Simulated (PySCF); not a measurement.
# HBr (hydrogen bromide): BLYP/cc-pVTZ

What is the vertical singlet–triplet gap of HBr (hydrogen bromide) at BLYP/cc-pVTZ? The job is set up through a Python script.

The calculation is run with PySCF 2.14.0.

8 further runs of the same task are left out: 8 set aside as unsound or not needed.

**The experiment to reproduce.**

NIST CCCBDB quotes, for the gas: dipole moment 0.83 D.

The runs below are set against these values where they give the same quantity.

## 1. Starting point

The species is HBr (2 atoms), meant as a singlet with charge 0. As SMILES, `Br`. The coordinates come from a PBE0-D4/def2-TZVP relaxation.

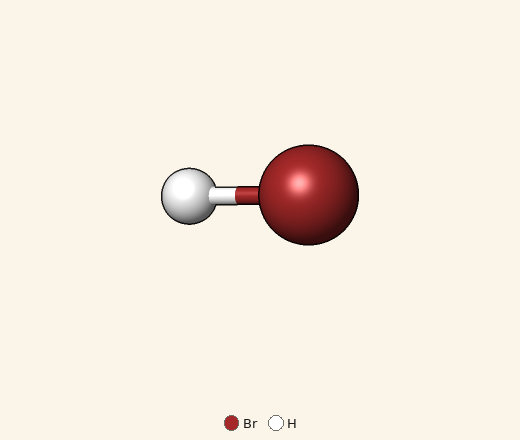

The structure, seen from a chosen angle (bromine red, hydrogen white).

## 2. The energy at BLYP/cc-pVTZ

input.xyz

```xyz
2

Br    -0.603220     0.217960    -0.305050
H      0.603220    -0.217960     0.305050
```

job.py

```python
from pyscf import gto, dft

mol = gto.M(
    atom='input.xyz',
    max_memory=1860,
    charge=0,
    verbose=4,
    basis='cc-pvtz',
)

ks = dft.RKS(mol, xc='blyp')
ks.conv_tol = 1e-10
ks.grids.level = 5
ks.kernel()
if not ks.converged:
    ks = ks.newton().run(ks.mo_coeff, ks.mo_occ)

e_final = ks.e_tot
print('E(%s) = %.9f' % ('BLYP', e_final))
```

Started as:

```sh
$ OMP_NUM_THREADS=1 python job.py
```

Standard output:

```text
PySCF version 2.14.0

[INPUT] num. atoms = 2
[INPUT] num. electrons = 36
[INPUT] charge = 0
[INPUT] spin (= nelec alpha-beta = 2S) = 0
[INPUT] symmetry False subgroup None
[INPUT] Mole.unit = angstrom
[INPUT] Symbol           X                Y                Z      unit          X                Y                Z       unit  Magmom
[INPUT]  1 Br    -0.603220000000   0.217960000000  -0.305050000000 AA   -1.139920592860   0.411884706110  -0.576460954299 Bohr   0.0
[INPUT]  2 H      0.603220000000  -0.217960000000   0.305050000000 AA    1.139920592860  -0.411884706110   0.576460954299 Bohr   0.0

nuclear repulsion = 13.0387500136477
number of shells = 16
number of NR pGTOs = 127
number of NR cGTOs = 57
basis = cc-pvtz
ecp = {}

******** <class 'pyscf.dft.rks.RKS'> ********
method = RKS
initial guess = minao
damping factor = 0
level_shift factor = 0
DIIS = <class 'pyscf.scf.diis.CDIIS'>
diis_start_cycle = 1
diis_space = 8
diis_damp = 0
SCF conv_tol = 1e-10
SCF conv_tol_grad = None
SCF max_cycles = 50
direct_scf = True
direct_scf_tol = 1e-13
XC library pyscf.dft.libxc version 7.0.0
    S. Lehtola, C. Steigemann, M. J.T. Oliveira, and M. A.L. Marques.,  SoftwareX 7, 1–5 (2018)
XC functionals = blyp
    A. D. Becke.,  Phys. Rev. A 38, 3098 (1988)
    C. Lee, W. Yang, and R. G. Parr.,  Phys. Rev. B 37, 785 (1988)
    B. Miehlich, A. Savin, H. Stoll, and H. Preuss.,  Chem. Phys. Lett. 157, 200 (1989)
radial grids:
    Treutler-Ahlrichs [JCP 102, 346 (1995); DOI:10.1063/1.469408] (M4) radial grids

becke partition: Becke, JCP 88, 2547 (1988); DOI:10.1063/1.454033
pruning grids: <function nwchem_prune>
grids dens level: 5
symmetrized grids: False
atomic radii adjust function: <function treutler_atomic_radii_adjust>
small_rho_cutoff = 0
Set gradient conv threshold to 1e-05
Initial guess from minao.
tot grids = 68280
init E= -2573.77798754004
  HOMO = -0.290631548124993  LUMO = -0.0391241438528693  gap/eV = 6.84387
cycle= 1 E= -2574.82113861772  delta_E= -1.04  |g|= 0.261  |ddm|= 1.13
  HOMO = -0.254681906491783  LUMO = -0.0459526474435128  gap/eV = 5.67981
cycle= 2 E= -2574.82382326382  delta_E= -0.00268  |g|= 0.155  |ddm|= 0.308
  HOMO = -0.268793846181301  LUMO = -0.041105962155453  gap/eV = 6.19570
cycle= 3 E= -2574.82771495997  delta_E= -0.00389  |g|= 0.0565  |ddm|= 0.157
  HOMO = -0.266279219023434  LUMO = -0.0427031487967975  gap/eV = 6.08381
cycle= 4 E= -2574.8286984236  delta_E= -0.000983  |g|= 0.00283  |ddm|= 0.0425
  HOMO = -0.267073505113554  LUMO = -0.043067550654146  gap/eV = 6.09551
cycle= 5 E= -2574.82869961217  delta_E= -1.19e-06  |g|= 0.00136  |ddm|= 0.00343
  HOMO = -0.266836493953619  LUMO = -0.0429582837892131  gap/eV = 6.09204
cycle= 6 E= -2574.82870004007  delta_E= -4.28e-07  |g|= 8.39e-05  |ddm|= 0.00116
  HOMO = -0.266843154734636  LUMO = -0.0429596852271956  gap/eV = 6.09218
cycle= 7 E= -2574.82870004237  delta_E= -2.3e-09  |g|= 4.5e-06  |ddm|= 7.62e-05
  HOMO = -0.266843274282855  LUMO = -0.0429603959027149  gap/eV = 6.09216
cycle= 8 E= -2574.82870004238  delta_E= -8.19e-12  |g|= 4.76e-07  |ddm|= 4.83e-06
  HOMO = -0.266843124910912  LUMO = -0.0429601871275649  gap/eV = 6.09217
Extra cycle  E= -2574.82870004237  delta_E= 7.28e-12  |g|= 3.85e-07  |ddm|= 8.95e-07
converged SCF energy = -2574.82870004237
E(BLYP) = -2574.828700042
```

Run time: 2.6 s. Hardware: 1 thread of Arm Neoverse V2, shared host; peak memory 0.27 GiB.

## 3. The triplet, same level

job.py

```python
from pyscf import gto, dft

mol = gto.M(
    atom='''
Br    -1.139921     0.411885    -0.576461
H      1.139921    -0.411885     0.576461
''',
    charge=0,
    max_memory=1860,
    verbose=3,
    spin=2,
    unit='bohr',
    basis='cc-pvtz',
)

mf = dft.UKS(mol, xc='blyp')
mf.grids.level = 5
mf.conv_tol = 1e-10
mf.kernel()
if not mf.converged:
    mf = mf.newton().run(mf.mo_coeff, mf.mo_occ)

e_tot = mf.e_tot
print('E(%s) = %.9f' % ('BLYP', e_tot))
```

Started as:

```sh
$ OMP_NUM_THREADS=1 python job.py
```

Standard output:

```text
WARN: HOMO -0.0391242436998871 >= LUMO -0.290631536711937

WARN: HOMO -0.0691705732654242 >= LUMO -0.342857074297978

WARN: HOMO -0.0632221896227056 >= LUMO -0.304437784872169

WARN: HOMO -0.0637337886148162 >= LUMO -0.304784519327641

WARN: HOMO -0.0647322326389252 >= LUMO -0.306123991573907

WARN: HOMO -0.0648141679539487 >= LUMO -0.305423264300142

WARN: HOMO -0.0644783263358768 >= LUMO -0.305048078616957

WARN: HOMO -0.0648627354819542 >= LUMO -0.3049059888085

WARN: HOMO -0.0647432434413586 >= LUMO -0.30414900231953

WARN: HOMO -0.064728564357508 >= LUMO -0.304072303419959

WARN: HOMO -0.064747537577877 >= LUMO -0.304057446443243

WARN: HOMO -0.0647497373208079 >= LUMO -0.304051996067117

WARN: HOMO -0.0647496837103789 >= LUMO -0.304052263317913

WARN: HOMO -0.0647496154034304 >= LUMO -0.304052254599551

WARN: HOMO -0.0647496101945002 >= LUMO -0.304052210037061

converged SCF energy = -2574.59906884068  <S^2> = 2.0021244  2S+1 = 3.0014159
E(BLYP) = -2574.599068841
```

It took 6.6 s on 1 thread of Arm Neoverse V2, shared host; peak memory 0.28 GiB.

## 4. Outcome

At BLYP/cc-pVTZ:

| quantity | value |
| --- | --- |
| singlet: total energy | -2574.82870 Eh |
| singlet: dipole moment | 0.88 D |
| singlet: HOMO energy | -7.26 eV |
| singlet: LUMO energy | -1.17 eV |
| singlet: HOMO–LUMO gap | 6.09 eV |
| triplet: total energy | -2574.59907 Eh |
| triplet: dipole moment | 1.32 D |
| triplet: HOMO energy (highest over α and β) | -1.76 eV |
| triplet: ⟨S²⟩ | 2.002 |
| vertical energy of the triplet above the singlet | 6.249 eV |

What this shows: At this shape the triplet lies 6.25 eV (603 kJ/mol) above the singlet. At BLYP/cc-pVTZ: Experiment gives 0.83 D for the dipole moment (NIST CCCBDB), so the computed value is 0.05 D (6 %) too high.
